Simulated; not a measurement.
## Geometry relaxation, with input and output: SiC8 (part 1 of 4)

SiC8 (slab, 9 atoms in the cell), computed with DFT PBE+D3(BJ), scalar-relativistic, plane waves, PAW, PAW set soft_1, spin-polarised.

The structure derives from an entry of the Crystallography Open Database. The input holds or restrains some coordinates. Forces given for the steps count only the free coordinates. Figures and captions count atoms from 1; the log counts them from 0 in places.

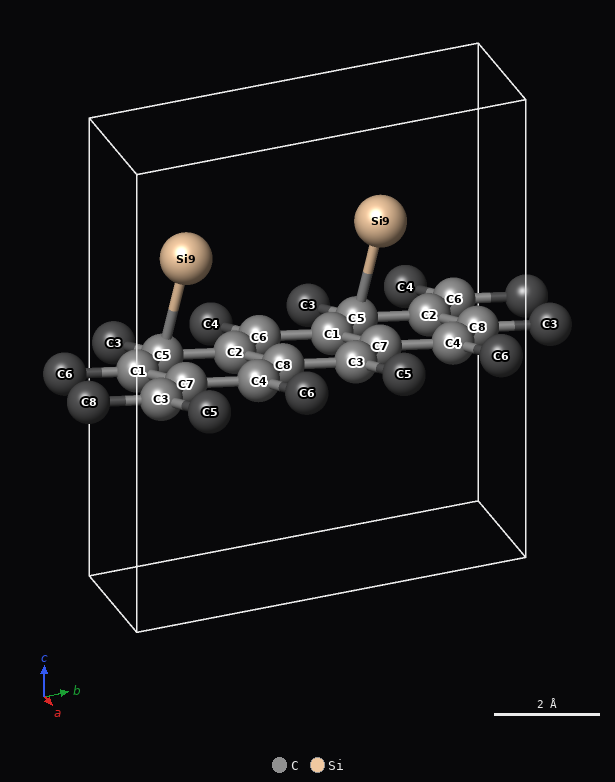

Figure 1. The structure as given in the input (ball-and-stick view of the 1 × 2 repeat of the cell, with the vacuum cut short, seen slightly off an axis; neighbours outside the cell are drawn fainter; atoms are numbered from 1 in the order of the input). An atom can appear more than once, as a periodic image. Near neighbours in the periodic cell (some may lie outside the picture): C has 3 C at 1.42 Å; C has 3 C at 1.42 Å and 1 Si at 2.15 Å; Si has 1 C at 2.15 Å.

## Input
```yaml
crystal:
  lattice:
    - [4.9313048819, 0.0, 0.0]
    - [-2.4656524409, 4.2706353015, 0.0]
    - [0.0, 0.0, 15.5000331942]
  atoms:
    - { symbol: C, position: [0.3333333333, 0.1666666667, 0.258066105] }
    - { symbol: C, position: [0.3333333333, 0.6666666667, 0.258066105] }
    - { symbol: C, position: [0.8333333333, 0.1666666667, 0.258066105] }
    - { symbol: C, position: [0.8333333333, 0.6666666667, 0.258066105] }
    - { symbol: C, position: [0.1666666667, 0.3333333333, 0.2580639635] }
    - { symbol: C, position: [0.1666666667, 0.8333333333, 0.2580639635] }
    - { symbol: C, position: [0.6666666667, 0.3333333333, 0.2580639635] }
    - { symbol: C, position: [0.6666666667, 0.8333333333, 0.2580639635] }
    - { symbol: Si, position: [0.3333333333, 0.4166666667, 0.3891718278], spin: 2.0 }
basis:
  ecutwfc: 420
kpoints:
  mp_grid: { grid: [6, 6, 1] }
hamiltonian:
  xc: pbe
  pseudopotentials: { kind: paw, paw: { folder: soft_1 } }
  dispersion: d3bj
scf:
  occupations: { method: gaussian, width: 0.1 }
output:
  forces: true
  eigenvalues: true
  populations: true
magnetization:
  spin_polarized: true
relax:
  adjacent_minimum: "off"
  f_tol: 0.025
  max_steps: 16
  constraints: [{ sites: [0, 1, 2, 3, 4, 5, 6, 7] }, { sites: [8], fix: xy }]
efield:
  axis: 3
  dipole_correction: true
  ramp_width: 0.04
```

Run as:
```bash
dft run input.yaml --threads 1 --pin off --max-ram 3072MiB --backend cpu --events-out ev --progress --plain --runs-dir out
```

## Log
```
Engine: dft, aarch64-unknown-linux-gnu
Pseudopotentials: kind: paw
Pseudopotential: C, paw, valence charge 4, recommended cutoff 420 eV (normal), [file]
Pseudopotential: Si, paw, valence charge 4, recommended cutoff 420 eV (normal), [file]
Functional definition: PBE
  parameter kappa = 0.804
  parameter beta = 0.06672455060314922
  exchange = pbe_x(kappa = kappa, mu = beta*pi^2/3)
  correlation = pbe_c(beta = beta)
Crystal: 9 atoms, lattice volume = 326.428 Å³
Basis set: ecut = 420 eV, 6429 PW (Γ), exchange–correlation on 72×72×216 points (8 copies of the dense FFT grid, shifted against one another)
Bands: 28, of which v1, the nominal top of the filled ones, is band 18 counted from 1 (17 counted from 0)
Symmetry: 2 space group operations
k-points: 13 of 36 (time reversal used)
Non-local potential: C, projectors of the file, l = 0: 2, l = 1: 2, l = 2: 1
Non-local potential: Si, projectors of the file, l = 0: 2, l = 1: 2, l = 2: 1
PAW form: soft (Blöchl's): semilocal exchange-correlation on the pseudo side does not see the compensation charge
PAW one-centre angular grid: C, 110 points (default); XC on 64 Gauss nodes
PAW one-centre angular grid: Si, 110 points (default); XC on 64 Gauss nodes
Initial density: superposition of atomic densities (neutral atoms: chi_scale 0, normalization atom)
Starting moments: Σ|m| = 2 μB on 1 of 9 sites
Initial wavefunctions: pseudopotential atomic-orbital guess
Functional: x = pbe(κ = 0.804, μ = 0.2195149727645171), c = pbe(β = 0.06672455060314922)
```

Cost: the PBE+D3(BJ) relaxation behind this (9 atoms in its input) took 2.6 min on one thread of Arm Neoverse V1, with a peak memory of 0.56 GiB. The host was shared with other jobs. The program was a development build.
